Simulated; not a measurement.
# Run report: CH$_{5}$GaOSi, molecular dynamics (part 1 of 2)

CH$_{5}$GaOSi, SMILES [CH2]1O[SiH2][GaH]1, computed with RKS revPBE/def2-SVP.

The geometry comes from this level: PBE0-D4/def2-TZVP. Figures and captions count atoms from 1; the log counts them from 0 in places.

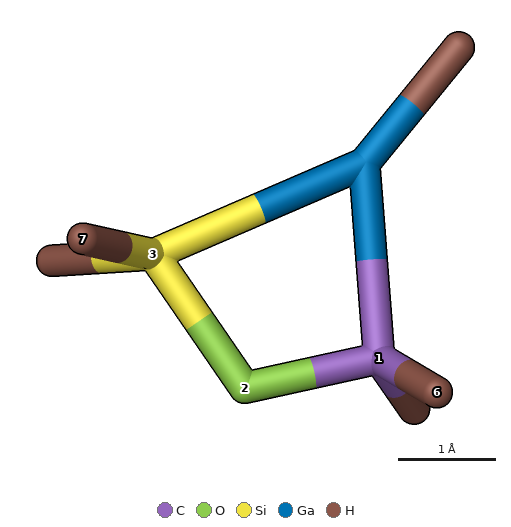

The starting structure (stick view, seen at a tilt; atoms are numbered from 1 in the order of the input). Sticks mark near contacts.

Input file
```yaml
crystal:
  periodic: [false, false, false]
  atoms:
    - {symbol: C, position_ang: [-0.207617, 1.021492, -0.697574]}
    - {symbol: O, position_ang: [0.769492, -0.003230, -0.944471]}
    - {symbol: Si, position_ang: [0.725365, -1.197800, 0.225295]}
    - {symbol: Ga, position_ang: [-1.017829, 0.267625, 1.002347]}
    - {symbol: H, position_ang: [-0.892634, 1.095587, -1.549170]}
    - {symbol: H, position_ang: [0.289528, 1.991482, -0.588228]}
    - {symbol: H, position_ang: [2.039421, -1.322441, 0.922598]}
    - {symbol: H, position_ang: [0.442464, -2.534574, -0.375887]}
    - {symbol: H, position_ang: [-2.148189, 0.681871, 2.005071]}
basis:
  gaussian: {orbitals: def2-SVP}
hamiltonian: {xc: {name: revPBE}}
md: {timestep: 1 fs, n_steps: 20, ensemble: nvt_langevin, temperature: 1000, initial_velocities: maxwell_boltzmann, friction: 0.01, seed: 508}
```

Launched with:
```bash
dft run in.yaml --threads 4 --pin off --events-out ev --progress --plain --max-ram 10444MiB
```

Log
```
Functional definition: revPBE
  name "revPBE"
  cite "Zhang & Yang, Phys. Rev. Lett. 80, 890 (1998) doi:10.1103/PhysRevLett.80.890"
  cite "Perdew, Burke & Ernzerhof, Phys. Rev. Lett. 77, 3865 (1996) doi:10.1103/PhysRevLett.77.3865"
  parameter kappa = 1.245
  parameter beta = 0.06672455060314922
  exchange = pbe_x(kappa = kappa, mu = beta*pi^2/3)
  correlation = pbe_c(beta = beta)
1142 factors; their error is unknown
mean field evaluation 1: about -63394.0661 eV, gradient 6.3e1 eV
mean field evaluation 2: about -63269.0276 eV, gradient 2.1e2 eV
mean field evaluation 4: about -63401.7947 eV, gradient 1.9e1 eV
mean field evaluation 8: about -63402.4636 eV, gradient 1.2e-1 eV
mean field evaluation 16: about -63402.3959 eV, gradient 1.5e-4 eV
mean field -63402.39587461 eV, -2329.9950727043 hartree, gradient 4.5e-5 eV, S^2 0.000000; 0 other end points of the search recorded, 0 dependent functions left out
the calculation of the forces begins
reference -63402.39592356 eV, -2329.9950745034 hartree; 32, 32 occupied and 71, 71 virtual orbitals, 1142 factors
md step     0: t =     0.00 fs  T =   888.9 K  F+E_penalty+E_count = -63402.39587461 eV  E_kin = 1.034080 eV  (27 SCF iters)
these checks for a lower state are left out or cut short: starts, cluster_reference, orbital_swaps, neighbouring_geometries, increment
1142 factors; their error is unknown
mean field -63402.38012157 eV, -2329.9944937909 hartree, gradient 1.9e-5 eV, S^2 0.000000; 0 other end points of the search recorded, 0 dependent functions left out
[... from here on the field's lines of each further geometry are left out, up to the last ...]
md step     1: t =     1.00 fs  T =   789.3 K  F+E_penalty+E_count = -63402.38012157 eV  E_kin = 0.918178 eV  (29 SCF iters)
md step     2: t =     2.00 fs  T =   742.1 K  F+E_penalty+E_count = -63402.32989345 eV  E_kin = 0.863324 eV  (29 SCF iters)
md step     3: t =     3.00 fs  T =   647.6 K  F+E_penalty+E_count = -63402.25265353 eV  E_kin = 0.753321 eV  (29 SCF iters)
md step     4: t =     4.00 fs  T =   669.7 K  F+E_penalty+E_count = -63402.15237701 eV  E_kin = 0.779097 eV  (29 SCF iters)
md step     5: t =     5.00 fs  T =   635.4 K  F+E_penalty+E_count = -63402.03553095 eV  E_kin = 0.739173 eV  (29 SCF iters)
md step     6: t =     6.00 fs  T =   549.9 K  F+E_penalty+E_count = -63401.92697316 eV  E_kin = 0.639741 eV  (29 SCF iters)
md step     7: t =     7.00 fs  T =   439.9 K  F+E_penalty+E_count = -63401.85773597 eV  E_kin = 0.511696 eV  (29 SCF iters)
md step     8: t =     8.00 fs  T =   439.7 K  F+E_penalty+E_count = -63401.84707105 eV  E_kin = 0.511464 eV  (29 SCF iters)
md step     9: t =     9.00 fs  T =   556.1 K  F+E_penalty+E_count = -63401.89834626 eV  E_kin = 0.646892 eV  (29 SCF iters)
md step    10: t =    10.00 fs  T =   682.4 K  F+E_penalty+E_count = -63401.97024546 eV  E_kin = 0.793873 eV  (29 SCF iters)
md step    11: t =    11.00 fs  T =   692.4 K  F+E_penalty+E_count = -63401.98827251 eV  E_kin = 0.805459 eV  (29 SCF iters)
md step    12: t =    12.00 fs  T =   651.7 K  F+E_penalty+E_count = -63401.93746271 eV  E_kin = 0.758094 eV  (30 SCF iters)
md step    13: t =    13.00 fs  T =   523.2 K  F+E_penalty+E_count = -63401.86927728 eV  E_kin = 0.608658 eV  (29 SCF iters)
md step    14: t =    14.00 fs  T =   493.5 K  F+E_penalty+E_count = -63401.82656987 eV  E_kin = 0.574073 eV  (29 SCF iters)
md step    15: t =    15.00 fs  T =   503.7 K  F+E_penalty+E_count = -63401.82262966 eV  E_kin = 0.585938 eV  (29 SCF iters)
md step    16: t =    16.00 fs  T =   467.1 K  F+E_penalty+E_count = -63401.81722778 eV  E_kin = 0.543358 eV  (29 SCF iters)
md step    17: t =    17.00 fs  T =   470.2 K  F+E_penalty+E_count = -63401.76536590 eV  E_kin = 0.546979 eV  (29 SCF iters)
md step    18: t =    18.00 fs  T =   386.5 K  F+E_penalty+E_count = -63401.68178694 eV  E_kin = 0.449635 eV  (29 SCF iters)
md step    19: t =    19.00 fs  T =   368.8 K  F+E_penalty+E_count = -63401.61770283 eV  E_kin = 0.428994 eV  (29 SCF iters)
the calculation of the forces begins
reference -63401.61237500 eV, -2329.9662796247 hartree; 32, 32 occupied and 71, 71 virtual orbitals, 1142 factors
1142 factors; their error is unknown
mean field evaluation 192: about -63401.6123 eV, gradient 1.5e-1 eV
mean field -63401.61232609 eV, -2329.9662778274 hartree, gradient 2.4e-5 eV, S^2 0.000000; 1 other end points of the search recorded, 0 dependent functions left out
the calculation of the forces begins
reference -63401.61237500 eV, -2329.9662796247 hartree; 32, 32 occupied and 71, 71 virtual orbitals, 1142 factors
md step    20: t =    20.00 fs  T =   412.5 K  F+E_penalty+E_count = -63401.61232609 eV  E_kin = 0.479863 eV  (29 SCF iters)
```

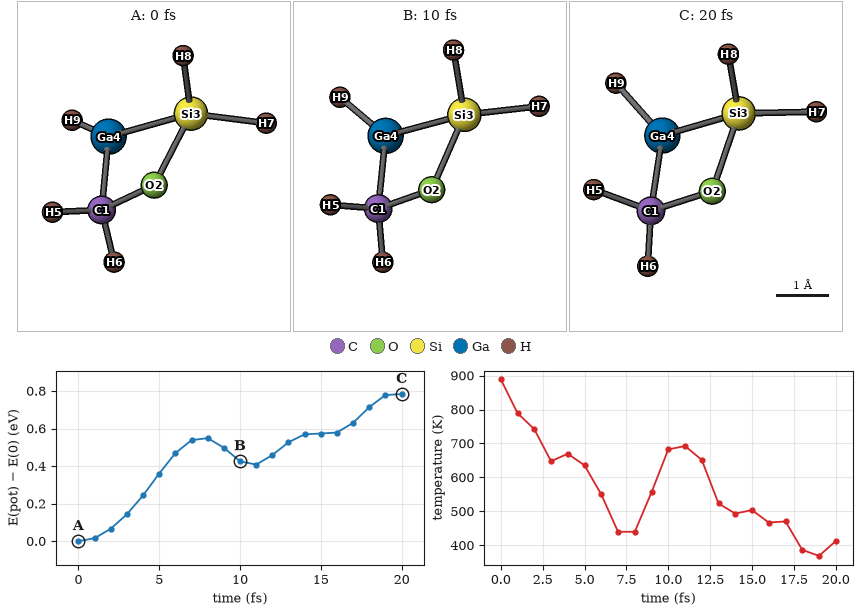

Frames of the molecular dynamics (ball-and-stick, seen at an oblique angle) above the curves, on which the letters mark them. The trajectory kept here has 21 frames over 20 fs. The temperature starts at 889 K, ranges from 369 to 889 K and averages 514 K over the second half. The potential energy ends 0.784 eV above its first value. After an unweighted best fit of the last frame on the first, the root-mean-square displacement is 0.32 Å.

```
Total energy: -63401.61237500 eV, -2329.9662796247 hartree
Atom 0 at    -0.199277     1.021422    -0.787395 Å, force    -1.202717    -1.853502    -0.537115 eV/Å
Atom 1 at     0.943200     0.019873    -1.004988 Å, force    -2.154687     1.016089     0.653926 eV/Å
Atom 2 at     0.636013    -1.176512     0.231162 Å, force     1.790292    -0.918063     0.099996 eV/Å
Atom 3 at    -0.956176     0.263105     1.040432 Å, force    -1.192363     0.207891    -0.160912 eV/Å
Atom 4 at    -1.249247     0.807662    -1.422406 Å, force     2.392770     0.142934     0.831049 eV/Å
Atom 5 at     0.144051     2.014617    -1.054892 Å, force     0.244567     0.716886    -0.133540 eV/Å
Atom 6 at     1.876050    -1.473961     1.117322 Å, force    -0.246454     0.128692    -0.540707 eV/Å
Atom 7 at     0.259465    -2.511510    -0.359504 Å, force    -0.048423    -0.066619    -0.101637 eV/Å
Atom 8 at    -2.385051    -0.041287     1.778582 Å, force     0.417015     0.625694    -0.111061 eV/Å
Dipole moment:    -0.275277     0.223998     0.260693 e Å
```

Trajectory as extended XYZ (Å, eV, eV/Å), 21 frames, from step=0 to step=20
```
9
Properties=species:S:1:pos:R:3:forces:R:3 step=0 time_fs=0.0 energy=-63402.39588 temperature=888.9
C    -0.2076    1.0215   -0.6976    0.0653  -0.1686   0.0777
O     0.7695   -0.0032   -0.9445    0.2999   0.5349  -0.8687
Si    0.7254   -1.1978    0.2253    0.0008  -0.7246   0.6763
Ga   -1.0178    0.2676    1.0023   -0.1606  -0.0403   0.2340
H    -0.8926    1.0956   -1.5492   -0.4390   0.1175  -0.4689
H     0.2895    1.9915   -0.5882    0.2154   0.6127   0.0625
H     2.0394   -1.3224    0.9226    0.3120  -0.0646   0.1953
H     0.4425   -2.5346   -0.3759   -0.0652  -0.3512  -0.1112
H    -2.1482    0.6819    2.0051   -0.2286   0.0842   0.2029
9
Properties=species:S:1:pos:R:3:forces:R:3 step=1 time_fs=1.0 energy=-63402.38012 temperature=789.3
C    -0.1994    1.0079   -0.7014    0.0635   0.6917   0.2321
O     0.7705   -0.0005   -0.9524    0.6967   0.1267  -0.7018
Si    0.7199   -1.1932    0.2256    0.1286  -0.5602   0.9225
Ga   -1.0155    0.2681    1.0039   -0.3280  -0.0674   0.2498
H    -0.8766    1.0581   -1.5554   -0.6044   0.2605  -0.5418
H     0.2782    2.0098   -0.5812   -0.0052   0.0078  -0.0786
H     2.0098   -1.3319    0.9821    0.2265  -0.0358   0.0158
H     0.4110   -2.5224   -0.3509   -0.0500  -0.5145  -0.2315
H    -2.1881    0.6362    1.9878   -0.1277   0.0912   0.1336
9
Properties=species:S:1:pos:R:3:forces:R:3 step=2 time_fs=2.0 energy=-63402.32989 temperature=742.1
C    -0.1917    0.9958   -0.7051   -0.1307   1.5036   0.1834
O     0.7726    0.0026   -0.9599    1.0693  -0.2506  -0.5614
Si    0.7154   -1.1888    0.2245    0.3480  -0.5499   1.2272
Ga   -1.0131    0.2682    1.0056   -0.5235  -0.0889   0.2839
H    -0.8670    1.0234   -1.5666   -0.5891   0.3883  -0.4000
H     0.2708    2.0279   -0.5752   -0.1972  -0.5506  -0.2220
H     1.9877   -1.3448    1.0430    0.0294   0.0144  -0.2448
H     0.3823   -2.5178   -0.3279   -0.0195  -0.5606  -0.3055
H    -2.2289    0.5901    1.9723    0.0134   0.0943   0.0393
9
Properties=species:S:1:pos:R:3:forces:R:3 step=3 time_fs=3.0 energy=-63402.25265 temperature=647.6
C    -0.1836    0.9858   -0.7090   -0.5446   2.0434  -0.0166
O     0.7762    0.0063   -0.9668    1.4289  -0.6116  -0.4295
Si    0.7112   -1.1843    0.2231    0.6090  -0.7165   1.5323
Ga   -1.0106    0.2681    1.0073   -0.7282  -0.1024   0.3178
H    -0.8595    0.9922   -1.5814   -0.4942   0.4907  -0.1457
H     0.2608    2.0382   -0.5753   -0.2447  -0.8314  -0.3113
H     1.9735   -1.3614    1.1051   -0.2437   0.0825  -0.5702
H     0.3549   -2.5210   -0.3102    0.0439  -0.4539  -0.3146
H    -2.2673    0.5454    1.9591    0.1736   0.0991  -0.0622
9
Properties=species:S:1:pos:R:3:forces:R:3 step=4 time_fs=4.0 energy=-63402.15238 temperature=669.7
C    -0.1765    0.9765   -0.7124   -1.1053   2.4188  -0.4169
O     0.7807    0.0112   -0.9746    1.7785  -0.9904  -0.2593
Si    0.7074   -1.1802    0.2215    0.7816  -0.9788   1.7244
Ga   -1.0079    0.2681    1.0089   -0.9183  -0.1237   0.3366
H    -0.8526    0.9637   -1.6029   -0.3334   0.5740   0.2415
H     0.2475    2.0423   -0.5845   -0.2099  -0.9325  -0.3385
H     1.9590   -1.3804    1.1634   -0.4560   0.1474  -0.8698
H     0.3270   -2.5294   -0.3014    0.1385  -0.2288  -0.2674
H    -2.3006    0.5015    1.9480    0.3242   0.1140  -0.1506
9
Properties=species:S:1:pos:R:3:forces:R:3 step=5 time_fs=5.0 energy=-63402.03553 temperature=635.4
C    -0.1706    0.9688   -0.7161   -1.6984   2.5373  -0.9053
O     0.7866    0.0164   -0.9832    2.0607  -1.3289  -0.0626
Si    0.7037   -1.1766    0.2194    0.8581  -1.3560   1.7920
Ga   -1.0049    0.2678    1.0112   -1.0980  -0.1466   0.3358
H    -0.8485    0.9361   -1.6278   -0.1489   0.6485   0.6787
H     0.2333    2.0380   -0.6010   -0.1116  -0.8244  -0.3213
H     1.9423   -1.4019    1.2164   -0.5969   0.2110  -1.1226
H     0.3019   -2.5464   -0.3017    0.2622   0.1237  -0.1626
H    -2.3307    0.4582    1.9388    0.4728   0.1355  -0.2321
9
Properties=species:S:1:pos:R:3:forces:R:3 step=6 time_fs=6.0 energy=-63401.92697 temperature=549.9
C    -0.1668    0.9633   -0.7204   -2.2022   2.2919  -1.3639
O     0.7944    0.0206   -0.9904    2.1862  -1.5413   0.1062
Si    0.6995   -1.1736    0.2176    0.8479  -1.7334   1.7791
Ga   -1.0018    0.2671    1.0142   -1.2303  -0.1745   0.2956
H    -0.8508    0.9142   -1.6508    0.0459   0.6845   1.0735
H     0.2224    2.0219   -0.6230    0.0424  -0.4339  -0.2664
H     1.9187   -1.4243    1.2601   -0.6378   0.2674  -1.2921
H     0.2829   -2.5668   -0.3065    0.3706   0.4700  -0.0524
H    -2.3546    0.4153    1.9289    0.5773   0.1692  -0.2796
```

Time and hardware: the run behind this (9 atoms in its input) needed 22 s of wall time on 4 threads of Intel Xeon Platinum 8175M. The host was shared with other jobs. The program was a development build.
